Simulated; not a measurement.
# Atoms in SrTe

SrTe, cubic, space group Pm3̄m (No. 221); a = 3.965 Å. Cell and atoms were relaxed with LDA.

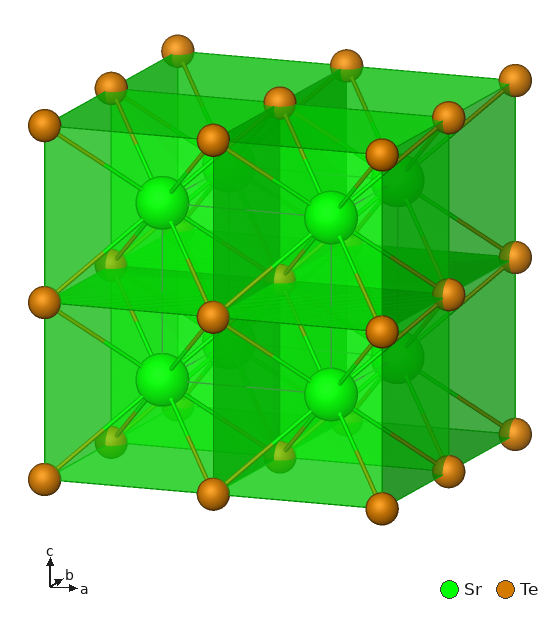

The Sr atoms sit inside the shaded polyhedra. The frame is the conventional cell. Atoms beyond the cell are drawn where they complete the neighbours of those inside.

Around each Sr lie eight Te, at the corners of a regular cube, 3.43 Å away. The SrTe₈ cubes share faces, edges and corners with one another. Each Te is bound to eight Sr. The bonds link all atoms into one three-dimensional net.

The conventional cell holds 1 formula unit in 62.4 Å³, which makes a density of 5.73 g/cm³. SrTe normally takes another structure (Fm3̄m).

Run time: 2.8 s on 4 threads of Arm Neoverse V1, shared host (cell relaxation, LDA, SrTe, 2 atoms, k-mesh 10×10×10, cutoff 420 eV).
